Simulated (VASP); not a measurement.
# Te2Au with and without spin-orbit coupling, part 4 of 4

What does spin-orbit coupling change in Te2Au, and what does it cost? All runs use PBEsol. Left out of this account: 1 further run (fields: a reference on another mesh). The start is a cell from a database of measured crystal structures.

VASP 6.6.1, plane waves and PAW; the level of theory is named at each step.

Still holding for the runs below: This run has no spin polarisation. Its electron count is odd, so without a moment it is a metal by construction. The k-mesh is coarse for a metal.

So far. Step 5 (Density of states (PBEsol + SOC)): The DOS at the Fermi level goes from 1.58 to 1.59 states/eV/cell, a number that is sensitive to the mesh. The run took 2.9 times the core time, with 34 spinor bands against 24. Of the states within 0.3 eV of the Fermi level, the largest shares in the PAW spheres are Te p 39 % and Au d 15 %. The rest lies in smaller channels or between the spheres. Step 6 (Full relaxation (PBEsol)): It ends with a largest force of 0.008 eV/Å and a pressure of -0.01 GPa.

**7. Full relaxation (PBEsol + SOC)**

This step: PBEsol, spin-orbit coupling; plane waves and PAW (Te, Au) (VASP 6.6.1).

The same relaxation with spinors and spin-orbit coupling.

Input file INCAR:

```
SYSTEM = Te2Au
PREC = Accurate
ENCUT = 400
EDIFF = 1E-06
NELM = 100
ISMEAR = -1
SIGMA = 0.05
LREAL = .FALSE.
ALGO = Normal
GGA = PS
LNONCOLLINEAR = .TRUE.
MAGMOM = 0 0 0 0 0 0 0 0 0
NBANDS = 34
GGA_COMPAT = .FALSE.
LASPH = .TRUE.
LSORBIT = .TRUE.
LMAXMIX = 4
LORBIT = 11
LWAVE = .FALSE.
LCHARG = .FALSE.
KPAR = 4
IBRION = 2
NSW = 60
ISIF = 3
EDIFFG = -0.01
```

Input file POSCAR:

```
Te2Au
1.0
    3.5973500000     -2.2073000000      0.0000000000
    3.5973500000      2.2073000000      0.0000000000
   -0.0033627501      0.0000000000      5.0702988849
Te Au
2 1
Direct
    0.6893500000      0.6893500000      0.2883300000
    0.3106500000      0.3106500000      0.7116700000
    0.0000000000      0.0000000000      0.0000000000
```

Input file KPOINTS:

```
Automatic mesh
0
Gamma
7 7 5
0 0 0
```

Potentials, in the order of the species: Te and Au (PBE family, release 64).

The run is started by

```
mpirun -np 4 vasp_ncl
```

The program printed:

```text
[... set-up lines as in an earlier step ...]
 entering main loop
       N       E                     dE             d eps       ncg     rms          rms(c)
[... 13 cycles as in an earlier step ...]
   1 F= -.11703362E+02 E0= -.11697413E+02  d E =-.117034E+02  mag=    -0.0000    -0.0000    -0.0000
 curvature:   0.00 expect dE= 0.000E+00 dE for cont linesearch  0.000E+00
 trial: gam= 0.00000 g(F)=  0.126E-02 g(S)=  0.106E+00 ort = 0.000E+00 (trialstep = 0.100E+01)
 search vector abs. value=  0.107E+00
 bond charge predicted
       N       E                     dE             d eps       ncg     rms          rms(c)
DAV:   1    -0.125345854097E+02   -0.83122E+00   -0.14693E+01  5060   0.330E+01    0.618E+00
DAV:   2    -0.118438845256E+02    0.69070E+00   -0.27973E+00  5110   0.190E+01    0.356E+00
DAV:   3    -0.117746844523E+02    0.69200E-01   -0.15751E-01  5192   0.407E+00    0.168E+00
DAV:   4    -0.117553631298E+02    0.19321E-01   -0.42087E-02  5284   0.129E+00    0.799E-01
DAV:   5    -0.117485769589E+02    0.67862E-02   -0.14279E-02  5450   0.741E-01    0.560E-01
DAV:   6    -0.117484723958E+02    0.10456E-03   -0.12234E-03  5806   0.205E-01    0.592E-01
DAV:   7    -0.117485900844E+02   -0.11769E-03   -0.16997E-04  5608   0.106E-01    0.278E-01
DAV:   8    -0.117485707488E+02    0.19336E-04   -0.59579E-05  5140   0.977E-02    0.627E-02
DAV:   9    -0.117485657716E+02    0.49772E-05   -0.42066E-05  5414   0.531E-02    0.252E-02
DAV:  10    -0.117485661475E+02   -0.37585E-06   -0.39807E-06  5354   0.133E-02
   2 F= -.11748566E+02 E0= -.11742415E+02  d E =-.452046E-01  mag=    -0.0000     0.0000    -0.0000
[... from here on, the cycles between the ionic steps are left out ...]
   3 F= -.11750570E+02 E0= -.11744486E+02  d E =-.472085E-01  mag=     0.0000     0.0000    -0.0000
   4 F= -.11767937E+02 E0= -.11761927E+02  d E =-.173674E-01  mag=     0.0000    -0.0000     0.0000
   5 F= -.11768882E+02 E0= -.11763149E+02  d E =-.183123E-01  mag=     0.0000    -0.0000     0.0000
   6 F= -.11784624E+02 E0= -.11779928E+02  d E =-.157418E-01  mag=    -0.0000     0.0000     0.0000
   7 F= -.11792679E+02 E0= -.11788237E+02  d E =-.237970E-01  mag=     0.0000     0.0000    -0.0000
   8 F= -.11798146E+02 E0= -.11794643E+02  d E =-.546684E-02  mag=    -0.0000     0.0000     0.0000
   9 F= -.11798242E+02 E0= -.11794674E+02  d E =-.556227E-02  mag=    -0.0000     0.0000     0.0000
  10 F= -.11799977E+02 E0= -.11796169E+02  d E =-.173518E-02  mag=     0.0000    -0.0000     0.0000
  11 F= -.11799978E+02 E0= -.11796158E+02  d E =-.173658E-02  mag=     0.0000     0.0000    -0.0000
  12 F= -.11801626E+02 E0= -.11797463E+02  d E =-.164740E-02  mag=     0.0000    -0.0000    -0.0000
  13 F= -.11802396E+02 E0= -.11797741E+02  d E =-.241747E-02  mag=     0.0000    -0.0000     0.0000
  14 F= -.11802401E+02 E0= -.11797695E+02  d E =-.242334E-02  mag=    -0.0000     0.0000    -0.0000
  15 F= -.11802911E+02 E0= -.11798015E+02  d E =-.509935E-03  mag=    -0.0000    -0.0000    -0.0000
  16 F= -.11803640E+02 E0= -.11798123E+02  d E =-.123841E-02  mag=     0.0000    -0.0000     0.0000
  17 F= -.11803655E+02 E0= -.11798048E+02  d E =-.125310E-02  mag=     0.0000     0.0000    -0.0000
  18 F= -.11803655E+02 E0= -.11798016E+02  d E =-.125342E-02  mag=     0.0000    -0.0000     0.0000
  19 F= -.11803705E+02 E0= -.11798009E+02  d E =-.504533E-04  mag=     0.0000     0.0000    -0.0000
  20 F= -.11803706E+02 E0= -.11798010E+02  d E =-.506354E-04  mag=    -0.0000    -0.0000     0.0000
 curvature:  -1.58 expect dE=-0.109E-03 dE for cont linesearch -0.324E-07
 trial: gam= 1.26440 g(F)=  0.223E-04 g(S)=  0.466E-04 ort =-0.140E-05 (trialstep = 0.794E+00)
 search vector abs. value=  0.219E-03
 bond charge predicted
       N       E                     dE             d eps       ncg     rms          rms(c)
DAV:   1    -0.118037625022E+02   -0.56984E-04   -0.29418E-03  4974   0.346E-01    0.425E-02
DAV:   2    -0.118037411204E+02    0.21382E-04   -0.19702E-04  5556   0.139E-01    0.312E-02
DAV:   3    -0.118037391435E+02    0.19768E-05   -0.11325E-05  5310   0.286E-02    0.186E-02
DAV:   4    -0.118037379571E+02    0.11864E-05   -0.12368E-06  4160   0.741E-03    0.107E-02
DAV:   5    -0.118037371398E+02    0.81729E-06   -0.94646E-07  2830   0.640E-03
  21 F= -.11803737E+02 E0= -.11797984E+02  d E =-.316356E-04  mag=     0.0000     0.0000    -0.0000
 trial-energy change:   -0.000032  1 .order   -0.000033   -0.000053   -0.000012
 step:   1.0376(harm=  1.0376)  dis= 0.00191  next Energy=   -11.803740 (dE=-0.348E-04)
 reached required accuracy - stopping structural energy minimisation
```

It took 17 min on 4 MPI ranks of AMD EPYC 7R43, shared host; peak memory 1.7 GiB.

OUTCAR, selected parts (step 7):

```text
   NELECT =      23.0000    total number of electrons

 E-fermi :   7.9009

 k-point     1 :       0.0000    0.0000    0.0000
  band No.  band energies     occupation
    ...
     18       6.9427      1.00000
     19       7.4572      0.99986
     20       7.4572      0.99986
     21       7.7953      0.89216
     22       7.7953      0.89216
     23       7.9040      0.48451
     24       7.9040      0.48451
     25       9.1032      0.00000
     26       9.1032      0.00000
     27      10.9189      0.00000
    ...

  Total        0.0171832      0.0007834     -0.0047507      0.0000000      0.0000000     -0.0044574
  in kB        0.3618608      0.0164974     -0.1000458      0.0000000      0.0000000     -0.0938675
  external PRESSURE =       0.0927708 kB  Pullay stress =       0.0000000 kB

 POSITION                                       TOTAL-FORCE (eV/Angst)
 -----------------------------------------------------------------------------------
      4.83061      0.00000      1.49616        -0.002885      0.000000      0.002666
      2.36522      0.00000      3.64662         0.002885      0.000000     -0.002666
      0.00000     -0.00000      0.00000        -0.000000      0.000000      0.000000
 -----------------------------------------------------------------------------------
    total drift:                                0.000000     -0.000000     -0.000000

  FREE ENERGIE OF THE ION-ELECTRON SYSTEM (eV)
  ---------------------------------------------------
  free  energy   TOTEN  =       -11.8037371398 eV

  energy  without entropy=      -11.7922312836  energy(sigma->0) =      -11.79798421

 Spin-Orbit-Coupling matrix elements
 Ion:    1  E_soc:     -0.2202031
 Ion:    2  E_soc:     -0.2202031
 Ion:    3  E_soc:     -0.5865453

 magnetization (y)
# of ion       s       p       d       tot
------------------------------------------
    1        0.000   0.000  -0.000   0.000
    2        0.000   0.000  -0.000   0.000
    3        0.000   0.000   0.000   0.000
--------------------------------------------------
tot          0.000   0.000   0.000   0.000

[... 10 parts as in an earlier step ...]

[... 10 further parts left out ...]
```

The steps of the relaxation:

| step | energy less that of the first step (eV) | largest force (eV/Å) | pressure (GPa) | volume (Å³) |
| --- | --- | --- | --- | --- |
| 1 | 0.0000 | 0.1143 | -2.44 | 80.52 |
| 2 | -0.0452 | 0.3349 | 1.61 | 75.82 |
| 3 | -0.0472 | 0.2964 | 0.87 | 76.56 |
| 4 | -0.0646 | 0.2361 | 0.05 | 76.76 |
| 5 | -0.0655 | 0.2301 | -0.12 | 76.81 |
| 6 | -0.0813 | 0.1661 | -0.20 | 76.71 |
| 7 | -0.0893 | 0.0883 | -0.19 | 76.56 |
| 8 | -0.0948 | 0.1275 | 0.33 | 76.13 |
| 9 | -0.0949 | 0.1214 | 0.26 | 76.18 |
| 10 | -0.0966 | 0.0750 | -0.34 | 76.63 |
| 11 | -0.0966 | 0.0740 | -0.37 | 76.65 |
| 12 | -0.0983 | 0.0614 | -0.19 | 76.38 |
| 13 | -0.0990 | 0.0581 | 0.06 | 76.05 |
| 14 | -0.0990 | 0.0583 | 0.06 | 76.02 |
| 15 | -0.0996 | 0.0425 | 0.05 | 76.05 |
| 16 | -0.1003 | 0.0141 | -0.03 | 76.14 |
| 17 | -0.1003 | 0.0177 | -0.03 | 76.16 |
| 18 | -0.1003 | 0.0193 | -0.04 | 76.16 |
| 19 | -0.1003 | 0.0150 | 0.06 | 76.05 |
| 20 | -0.1003 | 0.0152 | 0.06 | 76.05 |
| 21 | -0.1004 | 0.0039 | 0.01 | 76.08 |

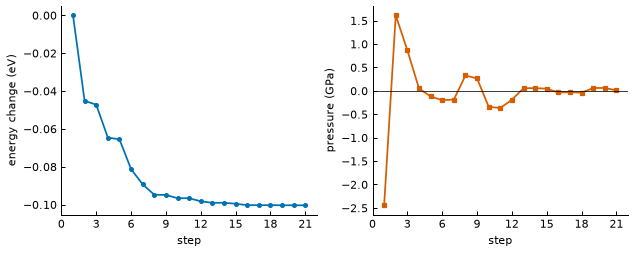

Energy and pressure along the relaxation.

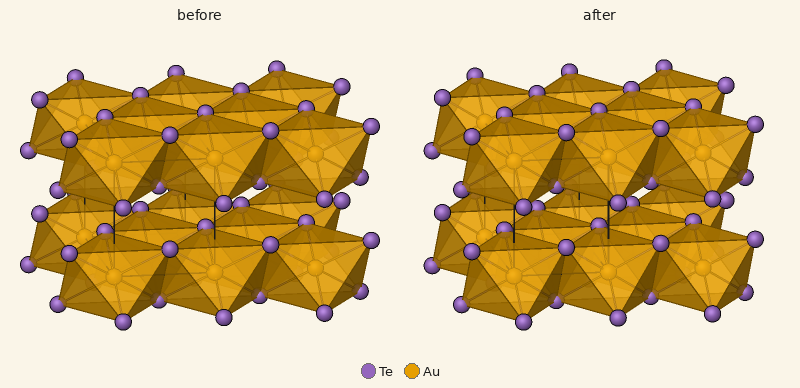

The structure before and after the relaxation, drawn at the same scale.

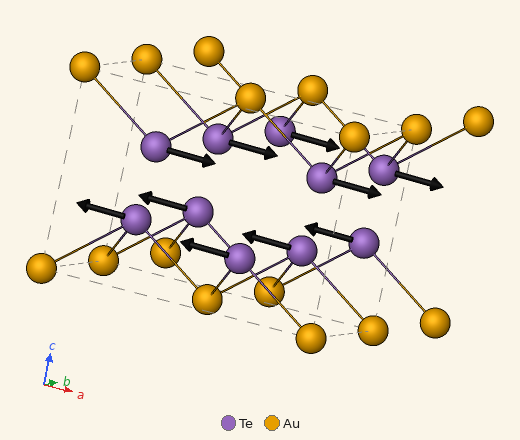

Displacements in the relaxation, exaggerated, measured against the changing cell; the longest in the cell stands for 0.12 Å. 1×2×1 conventional cells are drawn. Some periodic images of atoms are drawn too.

| cell as run | before | after | change |
| --- | --- | --- | --- |
| a (Å) | 4.221 | 4.144 | -1.8 % |
| b (Å) | 4.221 | 4.144 | -1.8 % |
| c (Å) | 5.070 | 5.116 | +0.9 % |
| α (°) | 90.03 | 89.66 | -0.4 % |
| β (°) | 90.03 | 89.66 | -0.4 % |
| γ (°) | 63.07 | 59.97 | -4.9 % |
| volume (Å³/atom) | 26.84 | 25.36 | -5.5 % |

The atoms that moved most (Å, as changes of fractional coordinates times the final cell):

| atom | dx | dy | dz | length |
| --- | --- | --- | --- | --- |
| Te1 | -0.123 | 0.000 | 0.003 | 0.123 |
| Te2 | 0.123 | 0.000 | -0.003 | 0.123 |

The relaxed structure:

```cif
data_structure
_symmetry_space_group_name_H-M 'P 1'
_symmetry_Int_Tables_number 1
_cell_length_a 4.1444
_cell_length_b 4.1444
_cell_length_c 5.1162
_cell_angle_alpha 89.656
_cell_angle_beta 89.656
_cell_angle_gamma 59.972
_cell_volume 76.08
loop_
_atom_site_label
_atom_site_type_symbol
_atom_site_fract_x
_atom_site_fract_y
_atom_site_fract_z
_atom_site_occupancy
Te1 Te 0.67219 0.67219 0.28894 1
Te2 Te 0.32781 0.32781 0.71106 1
Au3 Au 0.00000 0.00000 0.00000 1
```

Numbers from this step:

- bands: 34
- free energy (TOTEN): -11.80 eV
- energy at zero smearing: -11.80 eV
- Fermi energy: 7.901 eV
- pressure: 0.009277 GPa
- SCF cycles over all ionic steps: 130

On-site spin-orbit energy by atom:

| atom | on-site spin-orbit energy (eV) |
| --- | --- |
| Te1 | -0.220 |
| Te2 | -0.220 |
| Au3 | -0.587 |

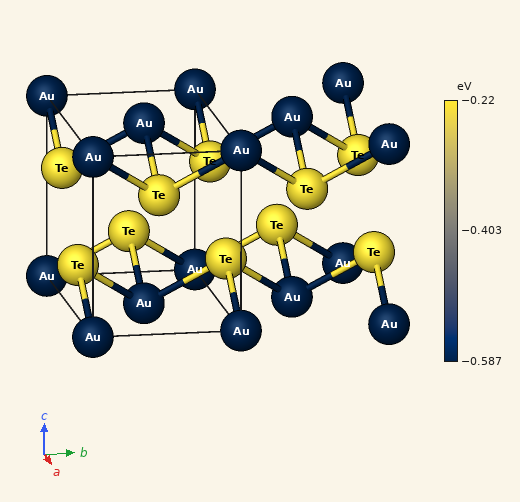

Atoms coloured by on-site spin-orbit energy. 1×2×1 conventional cells are drawn. Some periodic images of atoms are drawn too.

The cell ends at 25.36 Å³/atom, under 0.05 % from the run without the coupling. The run took 3.6 times the core time, with 34 spinor bands against 17.

**8. Side by side**

```
                               quantity  without  with spin-orbit coupling
                               gap (eV)     none                      none
                    core minutes, bands      6.3                        17
DOS at the Fermi level (states/eV/cell)     1.58                      1.59
                      core minutes, DOS      3.1                       8.9
               relaxed volume (Å³/atom)    25.36                     25.36
               core minutes, relaxation       19                        69
```

**9. Results**

| Property | Result |
| --- | --- |
| gap (eV), without → with | none → none |
| DOS at the Fermi level (states/eV/cell), without → with | 1.58 → 1.59 |
| relaxed volume (Å³/atom), without → with | 25.36 → 25.36 |

**Reading.** Te2Au has no gap with or without spin-orbit coupling. The relaxed volume moves by under 0.05 %. The spinor runs cost 2.8 to 3.6 times as much, on a shared host. The k-sampling is coarse for a metal, so the Fermi level, pressures and the shape of the cell carry errors. With an odd electron count and no spin the cell is a metal by construction.

[Lines on the potential files, build, host, timing and source positions are cut from VASP's logs without a mark.]

[Logs are printed without paths, hosts, clocks, repeated set-up lines and the standing remarks that a program may print on its own settings, such as how far it seeks lower states.]

[Hosts, paths, dates, database ids (printed as entryN), source tags and the programs' standing remarks are cut or masked in the printed files.]

[A measured line is paired with the nearest computed mode of its activity, which favours agreement.]

[In band tables of VASP the shares of atoms and orbitals are scaled to a sum of 1 inside the atoms' spheres.]
